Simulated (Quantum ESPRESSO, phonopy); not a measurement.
# PbS: gap against volume, fitted and tested on a withheld row

The database entry behind the starting cell differs from later determinations by our own check (about 0.1 % short), so it need not match the best structure at ambient conditions.

System: PbS, 1 Pb and 1 S in the cell, space group Fm-3m. From the study “Grüneisen parameters and expansion of PbS (Fm-3m)”.

Method: DFT PBE, scalar-relativistic, plane waves, GBRV ultrasoft pseudopotentials (Quantum ESPRESSO 7.5). Settings shared by all rows: cutoff 40 Ry. Imaginary modes appear at V/V0 = 1.03 and 1.05, so too few stable volumes remain for a free-energy fit. The supercell is 7.0 Å across at its narrowest and was not tested against a larger one: only its own wavevectors are exact, and acoustic branches between them, with the entropy at low temperature, can be off.

The table, with one value held back:

| volume (Å³/atom) | gap (eV) |
| --- | --- |
| 26.25 | 0.391 |
| 26.656 | ? |
| 27.062 | 0.495 |
| 27.468 | 0.543 |
| 27.874 | 0.588 |
| 28.415 | 0.643 |

**Question.** What gap should the row at volume = 26.656 Å³/atom hold? Fit a suitable law to the other rows.

**Law.** While the same band edges bound the gap, it moves smoothly with the deformation; a parabola in u = ln(V/27.468) holds the slope and its change. In symbols, E_g = c0 + c1 u + c2 u², with gap in eV.

**Fit.** Least squares on 5 rows gives c0 = 0.54293, c1 = 3.1254 and c2 = -4.98724.

| volume (Å³/atom) | u | computed | fit | computed − fit |
| --- | --- | --- | --- | --- |
| 26.25 | -0.045356 | 0.391 | 0.3909 | 0.0001 |
| 27.062 | -0.014891 | 0.495 | 0.4953 | -0.0003 |
| 27.468 | 0 | 0.543 | 0.5429 | 0.0001 |
| 27.874 | 0.014673 | 0.588 | 0.5877 | 0.0003 |
| 28.415 | 0.033895 | 0.643 | 0.6431 | -0.0001 |

The slope at u = 0 is 3.13 eV per unit of ln V, the volume deformation potential of the gap.

**Prediction.** At volume = 26.656 Å³/atom, u = -0.030007, so the law predicts 0.4447 eV. The computed value is 0.445 eV, within one unit of its last digit of the prediction. The row lies between fitted rows, so this is an interpolation. The miss is of the size of the rounding of the printed values.

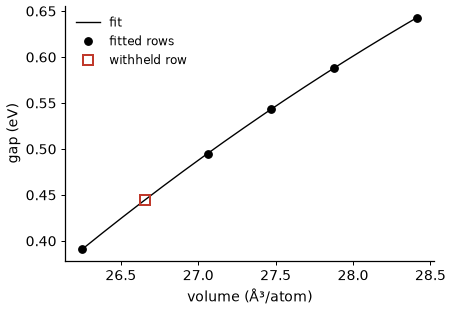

The rows, the fitted law and the withheld row.

Measured cost of this study's runs, whether or not they are used above (PBE, PbS, cutoff 40 Ry), on shared hosts:

| program | run | atoms | k-mesh | supercell | hardware | runs | wall time |
| --- | --- | --- | --- | --- | --- | --- | --- |
| Quantum ESPRESSO's pw.x | SCF | 2 | 6×6×6 | – | 4 MPI ranks of Arm Neoverse V1 | 1 | 2.8 s |
| Quantum ESPRESSO's pw.x | cell relaxation | 2 | 10×10×10 | – | 4 MPI ranks of Arm Neoverse V1 | 1 | 38 s |
| Quantum ESPRESSO's pw.x | SCF | 2 | 10×10×10 | – | 4 MPI ranks of Arm Neoverse V1 | 6 | 8.3 to 13 s each |
| Quantum ESPRESSO's ph.x | phonons by linear response | 2 | 10×10×10 | – | 4 MPI ranks of Arm Neoverse V1 | 6 | 1.9 to 3.3 min each |
| Quantum ESPRESSO's pw.x | SCF | 16 in the unit cell | 4×4×4 | 2×2×2 | 2 MPI ranks of Arm Neoverse V1 | 6 | 12 to 15 min each |
| Quantum ESPRESSO's pw.x | SCF | 16 in the unit cell | 3×3×3 | 2×2×2 | 2 MPI ranks of Arm Neoverse V1 | 1 | 7 min |

Each time is that of one step. Some steps read the files of earlier runs, which need not all be listed here.

[Hosts, paths, dates, database ids (printed as entryN), source tags and the programs' standing remarks are cut or masked in the printed files.]

[A step with changed settings may run another functional than the one named; its input shows which.]
